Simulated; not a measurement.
Run report: GdAlGe, single-point calculation

The run: single-point calculation of GdAlGe (6 atoms in the cell). Method and program: DFT PBEsol, scalar-relativistic, plane waves, PAW, spin-polarised.

The structure derives from a Materials Project entry. Figures and captions count atoms from 1; the log counts them from 0 in places.

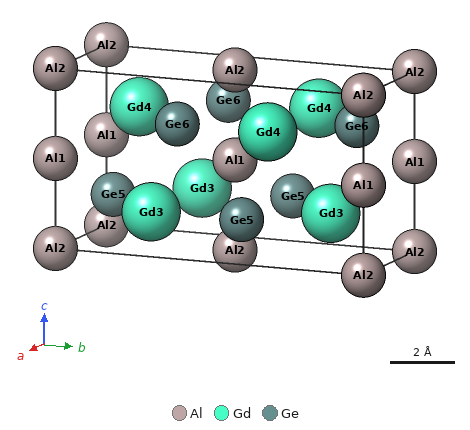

Fig. 1: The structure (spheres-only view of the cell 2 times as large as that of the calculation, set on its symmetry axes, seen slightly off an axis; atoms are numbered from 1 in the order of the input). An atom can appear more than once, as a periodic image.

**Summary**

| quantity | value |
| --- | --- |
| outcome | converged |
| space group (tolerance 0.01 Å) | Cmcm (63) |
| electrons treated | 70 |
| free energy | −28016.2531 eV |
| Fermi energy | 11.720 eV |
| gap on the k-point mesh | none (metallic) |
| net moment of the cell | 14.01 μB |
| integrated absolute moment | 14.29 μB |
| pressure | −2.74 GPa |
| largest force (length of the vector) | 0.058 eV/Å |
| hardware | 8 threads of Arm Neoverse V2, 24 GiB of memory available, shared host |
| wall time | 6.6 s (CPU time 49 s) |
| peak memory | 0.85 GiB |

The electronic state found may not be the lowest one.

**Input**
```yaml
crystal:
  lattice:
    - [2.03144212, -5.30454425, 0.0]
    - [2.03144212, 5.30454425, 0.0]
    - [0.0, 0.0, 5.80891258]
  atoms:
    - { symbol: Al, position: [0.0, 0.0, 0.5] }
    - { symbol: Al, position: [0.0, 0.0, 0.0] }
    - { symbol: Gd, position: [0.68931233, 0.31068767, 0.25], spin: 7.0 }
    - { symbol: Gd, position: [0.31068767, 0.68931233, 0.75], spin: 7.0 }
    - { symbol: Ge, position: [0.39558462, 0.60441538, 0.25] }
    - { symbol: Ge, position: [0.60441538, 0.39558462, 0.75] }
basis:
  ecutwfc: 420
kpoints:
  mp_grid: { grid: [6, 6, 4] }
hamiltonian:
  xc: pbesol
scf:
  occupations: { method: gaussian, width: 0.1 }
  lower_state_search: "off"
output:
  forces: true
  stress: true
  eigenvalues: true
  populations: true
  hubbard: { sites: [{ species: Gd, l: f }] }
magnetization:
  spin_polarized: true
```

Launched with:
```bash
dft run input.yaml --threads 8 --pin off --max-ram 14336MiB --backend cpu --events-out ev --progress --plain --runs-dir out
```

**The program's output**
```
Gd: projections on atomic orbitals take those of the free atom [Kr 4d10] 4f7 5s2 5p6 5d1 6s2, of charge +0.00 (hamiltonian.pseudopotentials.projection_atoms); the dataset's partial waves leave at most 2.5e-4 of an orbital's norm unspanned inside its sphere
Engine: dft, aarch64-unknown-linux-gnu
Pseudopotentials: kind: paw
Pseudopotential: Al, paw, valence charge 3, recommended cutoff 420 eV (normal), Al.paw
Pseudopotential: Gd, paw, valence charge 18, recommended cutoff 420 eV (normal), Gd.paw
Pseudopotential: Ge, paw, valence charge 14, recommended cutoff 420 eV (normal), Ge.paw
Functional definition: PBEsol
  exchange = pbesol_x
  correlation = pbesol_c
Crystal: 6 atoms, lattice volume = 125.192 Å³
Basis set: ecut = 420 eV, 2477 PW (Γ), exchange–correlation on 80×80×80 points (8 copies of the dense FFT grid, shifted against one another)
Bands: 51, of which v1, the nominal top of the filled ones, is band 35 counted from 1 (34 counted from 0)
Symmetry: 8 space group operations
Space group: Cmcm (ITA 63), of the structure as read, at distance tolerance 5.0e-5 Å
Magnetic group: BNS 63.457 (UNI 555), of the structure as read, at distance tolerance 5.0e-5 Å
k-points: 39 of 144
Non-local potential: Al, projectors of the file, l = 0: 2, l = 1: 2, l = 2: 1
Non-local potential: Gd, projectors of the file, l = 0: 3, l = 1: 2, l = 2: 2, l = 3: 3
Non-local potential: Ge, projectors of the file, l = 0: 2, l = 1: 2, l = 2: 3, l = 3: 1
PAW form: soft (Blöchl's): semilocal exchange-correlation on the pseudo side does not see the compensation charge
PAW frozen core: Al, regenerated for the run's functional, and the local potential with it (the file was generated under x = pbe(κ = 0.804, μ = 0.2195149727645171), c = pbe(β = 0.06672455060314922))
PAW frozen core: Gd, regenerated for the run's functional, and the local potential with it (the file was generated under x = pbe(κ = 0.804, μ = 0.2195149727645171), c = pbe(β = 0.06672455060314922))
PAW frozen core: Ge, regenerated for the run's functional, and the local potential with it (the file was generated under x = pbe(κ = 0.804, μ = 0.2195149727645171), c = pbe(β = 0.06672455060314922))
PAW one-centre angular grid: Al, 110 points (default); XC on 64 Gauss nodes
PAW one-centre angular grid: Gd, 590 points (default); XC on 64 Gauss nodes
PAW one-centre angular grid: Ge, 590 points (default); XC on 64 Gauss nodes
Initial density: superposition of atomic densities (chi_scale 0.1, normalization cell, long waves kept (reshape's long-wave potential 0.00 eV rms))
Starting moments: Σ|m| = 14 μB on 2 of 6 sites
Initial wavefunctions: pseudopotential atomic-orbital guess
Functional: x = pbesol(κ = 0.804, μ = 0.12345679012345678), c = pbesol(β = 0.046)
SCF iter   1: F=—  HF=-28012.776843 eV  |F-HF|=—  |Δ(HF+E_count)|=         —  Δρ=1.79e-1 (↑1.79e-1 ↓9.93e-2)  dr2=2.63e1  dr2_m=2.03e1  M=12.804 μB ∫|m|=12.871 μB  β_m=0.18  ethr=3.10e-3  ⟨swp⟩=6.6  Hψ=15003  notcnv=0  defer=1
Mixer restart at iter 1: flushing history
preconditioner: auto → Kerker (q_TF=auto, 2.476 Å⁻¹)  [metal: Δε(μ)=0.007 eV  Ē_g=13.461 eV  σ=0.100 eV  W_gap=0.04  n_scr=32 (ndim 8)  ℏωp=27.0 eV  f_vac=0.000  D(μ)=27.60/eV (n_scr^D=516)]
spin=Collinear: Kerker preconditioning applied to the charge; magnetization (m = ρ↑ − ρ↓) channel mixes plain (no charge-response kernel on spin).
SCF iter   2: F=—  HF=-28013.661048 eV  |F-HF|=—  |Δ(HF+E_count)|=   8.84e-1  Δρ=1.93e-1 (↑1.36e-1 ↓1.93e-1)  dr2=4.33e0  dr2_m=3.06e1  M=14.495 μB ∫|m|=14.889 μB  β_m=0.39  ethr=3.10e-3  ⟨swp⟩=3.7  Hψ=8627  notcnv=0  defer=304
Mixer restart at iter 2: flushing history
SCF iter   3: F=—  HF=-28012.211375 eV  |F-HF|=—  |Δ(HF+E_count)|=    1.45e0  Δρ=1.23e-1 (↑8.62e-2 ↓1.23e-1)  dr2=2.61e0  dr2_m=1.23e1  M=14.229 μB ∫|m|=14.636 μB  β_m=0.84  ethr=3.10e-3  ⟨swp⟩=2.5  Hψ=8349  notcnv=0  defer=322
Mixer restart at iter 3: flushing history
SCF iter   4: F=—  HF=-28010.184162 eV  |F-HF|=—  |Δ(HF+E_count)|=    2.03e0  Δρ=2.32e-2 (↑1.81e-2 ↓2.32e-2)  dr2=1.61e0  dr2_m=3.20e-1  M=13.812 μB ∫|m|=14.140 μB  β_m=0.30  ethr=3.10e-3  ⟨swp⟩=2.5  Hψ=7632  notcnv=0  defer=326
SCF iter   5: F=—  HF=-28013.295963 eV  |F-HF|=—  |Δ(HF+E_count)|=    3.11e0  Δρ=2.86e-2 (↑1.22e-2 ↓2.86e-2)  dr2=8.26e-1  dr2_m=3.76e-1  M=14.000 μB ∫|m|=14.367 μB  β_m=1.00  ethr=2.30e-3  ⟨swp⟩=2.1  Hψ=5412  notcnv=0  defer=312
SCF iter   6: F=—  HF=-28014.185937 eV  |F-HF|=—  |Δ(HF+E_count)|=   8.90e-1  Δρ=7.18e-3 (↑2.66e-3 ↓7.18e-3)  dr2=1.22e-1  dr2_m=1.01e-2  M=13.994 μB ∫|m|=14.313 μB  β_m=1.00  ethr=1.18e-3  ⟨swp⟩=3.2  Hψ=6994  notcnv=0  defer=338
SCF iter   7: F=—  HF=-28015.157122 eV  |F-HF|=—  |Δ(HF+E_count)|=   9.71e-1  Δρ=3.83e-3 (↑2.64e-3 ↓3.83e-3)  dr2=8.73e-2  dr2_m=5.72e-4  M=14.015 μB ∫|m|=14.316 μB  β_m=0.30  ethr=1.74e-4  ⟨swp⟩=2.0  Hψ=6502  notcnv=0  defer=354
Mixer restart at iter 7: flushing history
spin-set hold released at iteration 7 (site moments contracting): the magnetisation degrees of freedom join the quasi-Newton model from the next iteration; the mixer history was flushed
SCF iter   8: F=—  HF=-28015.705983 eV  |F-HF|=—  |Δ(HF+E_count)|=   5.49e-1  Δρ=1.56e-3 (↑1.52e-3 ↓1.56e-3)  dr2=2.44e-2  dr2_m=1.03e-4  M=13.993 μB ∫|m|=14.288 μB  β_m=0.65  ethr=1.25e-4  ⟨swp⟩=2.0  Hψ=4944  notcnv=0  defer=354
SCF iter   9: F=—  HF=-28016.304870 eV  |F-HF|=—  |Δ(HF+E_count)|=   5.99e-1  Δρ=6.00e-3 (↑4.06e-3 ↓6.00e-3)  dr2=1.25e-1  dr2_m=1.90e-3  M=14.067 μB ∫|m|=14.352 μB  β_m=0.49  ethr=3.48e-5  ⟨swp⟩=2.7  Hψ=8337  notcnv=0  defer=358
SCF iter  10: F=—  HF=-28016.253805 eV  |F-HF|=—  |Δ(HF+E_count)|=   5.11e-2  Δρ=9.61e-4 (↑5.69e-4 ↓9.61e-4)  dr2=3.53e-3  dr2_m=1.44e-4  M=14.018 μB ∫|m|=14.303 μB  β_m=0.74  ethr=3.48e-5  ⟨swp⟩=2.6  Hψ=7708  notcnv=0  defer=368
SCF iter  11: F=—  HF=-28016.253006 eV  |F-HF|=—  |Δ(HF+E_count)|=   7.99e-4  Δρ=2.94e-4 (↑2.14e-4 ↓2.94e-4)  dr2=1.88e-4  dr2_m=4.13e-5  M=14.009 μB ∫|m|=14.295 μB  β_m=0.83  ethr=5.04e-6  ⟨swp⟩=1.8  Hψ=4989  notcnv=0  defer=363
SCF iter  12: F=—  HF=-28016.253067 eV  |F-HF|=—  |Δ(HF+E_count)|=   6.06e-5  Δρ=2.02e-4 (↑6.46e-5 ↓2.02e-4)  dr2=5.81e-5  dr2_m=1.07e-5  M=14.007 μB ∫|m|=14.293 μB  β_m=0.92  ethr=2.68e-7  ⟨swp⟩=2.0  Hψ=6270  notcnv=0  defer=363
SCF iter  13: F=—  HF=-28016.253082 eV  |F-HF|=—  |Δ(HF+E_count)|=   1.47e-5  Δρ=2.09e-5 (↑2.09e-5 ↓2.04e-5)  dr2=2.74e-6  dr2_m=5.98e-9  M=14.006 μB ∫|m|=14.292 μB  β_m=0.95  ethr=8.30e-8  ⟨swp⟩=2.0  Hψ=6161  notcnv=0  defer=363
SCF iter  14: F=—  HF=-28016.253081 eV  |F-HF|=—  |Δ(HF+E_count)|=   2.95e-7  Δρ=2.34e-5 (↑8.02e-6 ↓2.34e-5)  dr2=8.61e-7  dr2_m=1.26e-7  M=14.007 μB ∫|m|=14.293 μB  β_m=0.88  ethr=3.91e-9  ⟨swp⟩=2.0  Hψ=6348  notcnv=0  defer=363
SCF iter  15: F=—  HF=-28016.253081 eV  |F-HF|=—  |Δ(HF+E_count)|=   2.69e-7  Δρ=1.00e-5 (↑3.70e-6 ↓1.00e-5)  dr2=2.16e-7  dr2_m=1.81e-8  M=14.007 μB ∫|m|=14.293 μB  β_m=0.87  ethr=1.23e-9  ⟨swp⟩=2.1  Hψ=5573  notcnv=0  defer=363
SCF iter  16: F=-28016.253081 eV  HF=-28016.253081 eV  |F-HF|=1.70e-8  |Δ(HF+E_count)|=   8.22e-8  Δρ=4.52e-6 (↑8.24e-7 ↓4.52e-6)  dr2=3.11e-8  dr2_m=5.29e-9  M=14.007 μB ∫|m|=14.293 μB  ethr=1.43e-10  ⟨swp⟩=12.2  Hψ=17991  notcnv=0
SCF 1 converged in 16 iterations: F = -28016.253081 eV  dr2 = 3.11e-8
  greatest PAW one-centre occupation: 0.998 electrons in one spin orbital (limit 2), on the Gd atom at site 3 (counted from 0), in its partial waves of l = 0
```

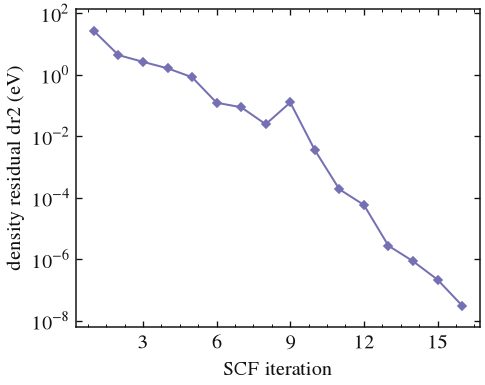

Fig. 2: Convergence of the self-consistent field: density residual dr2 against the SCF iteration. The residual comes down, with one marked jump up, by a factor of about 5, at step 9.

```
SCF converged after 16 iterations
Magnetization: 14.0068 μB (42.0034 up, 27.9966 down)
Absolute magnetization: 14.2913 μB (∫|ρ↑−ρ↓|, with the PAW one-centre terms)
Spin contamination: 0.0785 ħ² per cell (⟨S²⟩ above its minimum at these occupations)
Per-site moments (μB) at R_I (Å): [(-0.026114078592966473, 1.1268755740156238), (-0.02611407859296666, 1.1268755740156238), (6.952154612486548, 1.2316894178671776), (6.952154612486549, 1.2316894178671776), (-0.02567304266452014, 1.1268755740156238), (-0.025673042664520033, 1.1268755740156238)]
Free energy (F): -28016.253081 eV
Harris-Foulkes:  -28016.253081 eV  (|F-HF|=1.70e-8)
Internal energy: -28016.239850 eV  (E = F + TS)
E sigma→0 (E₀):  -28016.246466 eV
Entropy (-TS):   -0.013231 eV (-2.205 meV/atom)
Fermi energy:    11.719925 eV
--- Per-component energies (eV) ---
  E_band       = -225.316655
  E_kinetic    = 1077.984107
  E_local      = -9173.036255  (includes V_loc(G=0)·N_el)
  E_nonlocal   = 1444.272618
  E_hartree    = 3982.986708
  E_xc         = -694.334730
  E_vxc        = -695.721271  (∫ρ·V_xc dr)
  E_paw        = -17561.169522  (= ΣΔE_a)
  E_vpaw       = -844.779172  (= ΣTr[D̂ρ^β])
  E_aug_tail   = 0.000593  (compensation charges beyond the density's cutoff)
  E_ewald      = -7096.139860
  E_core_change = 3.196492  (= ΣΔE_core)
  E_smearing   = -0.013231  (= −TS)
  E_closure    = 0.000000  (closes the sum)
  Σ components = -28016.253081   (vs F -28016.253081, Δ=0.00e0)
--- Forces (eV/Å), atoms counted from 1 ---
  atom   1  Al    -0.00000000     0.00000000     0.00000000
  atom   2  Al    -0.00000000     0.00000000     0.00000000
  atom   3  Gd     0.00000000     0.01274434    -0.00000000
  atom   4  Gd     0.00000000    -0.01274434     0.00000000
  atom   5  Ge     0.00000000     0.05818911     0.00000000
  atom   6  Ge     0.00000000    -0.05818911    -0.00000000
  max |Σ_I F_I| component: 6.94e-18 eV/Å
--- Stress (GPa, compression-positive) ---
       -1.981930       0.000000       0.000000
        0.000000      -3.585021      -0.000000
        0.000000      -0.000000      -2.653033
  P = ⅓ Tr σ = -2.7400 GPa (-27.400 kbar)
--- Band table (eV; the first three rows and the last of 78) ---
  k-point 0 ↑: bands = ["-33.0781", "-33.0537", "-12.3246", "-12.3133", "-12.3081", "-12.3066", "-12.3063", "-12.3034", "-12.2758", "-12.2725", "-12.2657", "-12.2599", "-10.6824", "-10.5809", "-10.5708", "-10.4658", "-10.3949", "-10.3586", "1.0012", "3.0696", "6.8135", "7.2850", "7.3584", "7.3747", "7.3780", "7.3849", "7.3925", "7.3981", "7.4055", "7.4061", "7.4093", "7.4201", "7.4297", "7.4424", "7.5086", "8.3144", "9.1885", "9.4809", "9.9158", "10.0491", "10.0610", "11.0896", "12.4517", "12.7503", "14.0094", "14.1211", "14.4486", "14.7166", "15.4222", "15.6534", "15.9390"]
  k-point 1 ↑: bands = ["-33.0745", "-33.0573", "-12.3253", "-12.3172", "-12.3099", "-12.3083", "-12.3041", "-12.3025", "-12.2745", "-12.2702", "-12.2685", "-12.2595", "-10.6692", "-10.6010", "-10.5444", "-10.4499", "-10.4172", "-10.3741", "1.2674", "2.7211", "6.8788", "7.2558", "7.3641", "7.3654", "7.3796", "7.3865", "7.3888", "7.3995", "7.4129", "7.4146", "7.4189", "7.4233", "7.4289", "7.4497", "7.6148", "8.5962", "8.9247", "9.3018", "9.6366", "10.2482", "10.5089", "10.9687", "12.3763", "13.1246", "13.1708", "13.8445", "14.1466", "14.9403", "15.3936", "15.5777", "16.2333"]
  k-point 2 ↑: bands = ["-33.0659", "-33.0659", "-12.3236", "-12.3236", "-12.3102", "-12.3102", "-12.3024", "-12.3024", "-12.2720", "-12.2720", "-12.2638", "-12.2638", "-10.6391", "-10.6391", "-10.4783", "-10.4783", "-10.4117", "-10.4117", "1.9525", "1.9525", "7.1380", "7.1380", "7.3591", "7.3591", "7.3766", "7.3766", "7.4101", "7.4101", "7.4169", "7.4169", "7.4194", "7.4194", "7.4439", "7.4439", "8.0106", "8.0106", "9.2955", "9.2955", "9.7330", "9.7330", "10.8153", "10.8153", "12.8879", "12.8879", "13.2065", "13.2065", "14.2570", "14.2570", "15.8308", "15.8308", "16.3087"]
  k-point 38 ↓: bands = ["-30.0192", "-30.0192", "-12.3229", "-12.3229", "-12.3108", "-12.3108", "-12.3070", "-12.3070", "-12.2791", "-12.2791", "-12.2708", "-12.2708", "-8.5140", "-8.5140", "-8.2385", "-8.2385", "-8.1848", "-8.1848", "2.5083", "2.5083", "6.3978", "6.3978", "10.0452", "10.0452", "10.3525", "10.3525", "11.4163", "11.4163", "12.0839", "12.0839", "12.4781", "12.4781", "12.4886", "12.4886", "12.5542", "12.5542", "12.5881", "12.5881", "12.6824", "12.6824", "12.7550", "12.7550", "13.4117", "13.4117", "13.6427", "13.6427", "14.0522", "14.0522", "15.2728", "15.2728", "15.8565"]
--- Löwdin populations: 6 sites ---
  site symbol       q [e]    m [muB]
     0     Al      2.9299    -0.0490
     1     Al      2.9299    -0.0490
     2     Gd     17.7320     7.0981
     3     Gd     17.7320     7.0981
     4     Ge     14.2653    -0.0429
     5     Ge     14.2653    -0.0429
  spilling = 0.002080 (of n_electrons = 70.000000)
--- Occupation matrices: 2 shells (Löwdin-built; ε = 2.00e-2, provisional) ---
  Gd2 f_4F: site group C2v (mm2)
  Gd2 f_4F up     Tr n = 6.9914  λ = 0.998 0.999 0.999 0.999 0.999 0.999 0.999  [7× z3 0.14 A1(0.29)]
  Gd2 f_4F dn     Tr n = 0.1313  λ = 0.009 0.013 0.015 0.019 0.019 0.025 0.031  [7× z3 0.14 A1(0.29)]
  Gd3 f_4F: site group C2v (mm2)
  Gd3 f_4F up     Tr n = 6.9914  λ = 0.998 0.999 0.999 0.999 0.999 0.999 0.999  [7× z3 0.14 A1(0.29)]
  Gd3 f_4F dn     Tr n = 0.1313  λ = 0.009 0.013 0.015 0.019 0.019 0.025 0.031  [7× z3 0.14 A1(0.29)]
  Tr n, λ and their labels are of the run-group-symmetrised matrices; stabiliser: 8 of 16 elements of G0×{1,Θ} (closed), max defect 3.6e-15 at τ = 4.2e-3
```

**File populations.tsv**
```
# site	symbol	l	j	q_up	q_dn
# orbitals = lowdin
# n_electrons = 70.000000
# spilling = 0.002080
# projection_atom_Gd: [Kr 4d10] 4f7 5s2 5p6 5d1 6s2
0	Al	0_3S	-	0.429425	0.450856
0	Al	1_3P	-	1.011028	1.038592
1	Al	0_3S	-	0.429425	0.450856
1	Al	1_3P	-	1.011028	1.038592
2	Gd	0_5S	-	0.975975	0.979126
2	Gd	0_6S	-	0.200390	0.185466
2	Gd	1_5P	-	2.986870	2.978778
2	Gd	2_5D	-	1.260447	1.042324
2	Gd	3_4F	-	6.991350	0.131280
3	Gd	0_5S	-	0.975975	0.979126
3	Gd	0_6S	-	0.200390	0.185466
3	Gd	1_5P	-	2.986870	2.978778
3	Gd	2_5D	-	1.260447	1.042324
3	Gd	3_4F	-	6.991350	0.131280
4	Ge	0_4S	-	0.652031	0.663866
4	Ge	1_4P	-	1.461514	1.492724
4	Ge	2_3D	-	4.997642	4.997526
5	Ge	0_4S	-	0.652031	0.663866
5	Ge	1_4P	-	1.461514	1.492724
5	Ge	2_3D	-	4.997642	4.997526
```

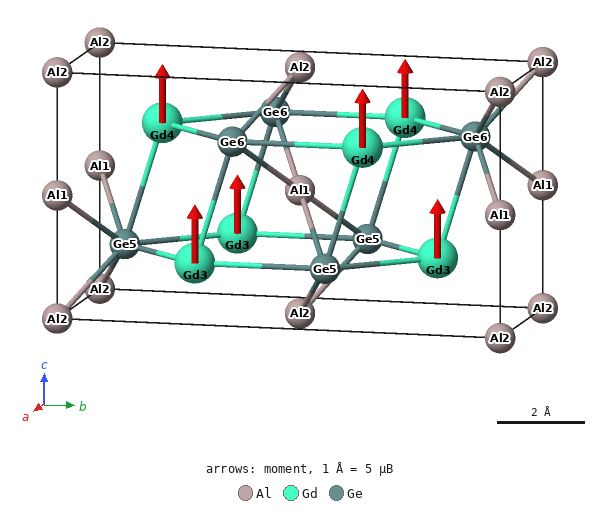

Fig. 3: Magnetic moments of the sites as red arrows (ball-and-stick view of the cell 2 times as large as that of the calculation, set on its symmetry axes, seen slightly off an axis; atoms are numbered from 1 in the order of the input); small moments hardly show. The run is collinear, so the axis drawn is arbitrary. Site moments: Gd3, Gd4 (6.95 μB). They are counted near the atoms and needn't add up to the moment of the cell.

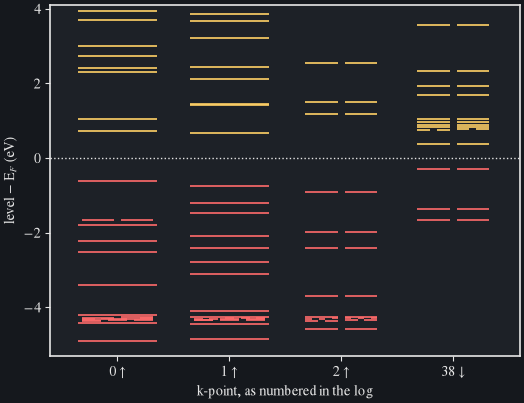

Fig. 4: Kohn–Sham levels near the Fermi level (dotted) at the few k-points that the log prints; levels within 0.02 eV of each other stand side by side. The system is metallic on the full mesh.
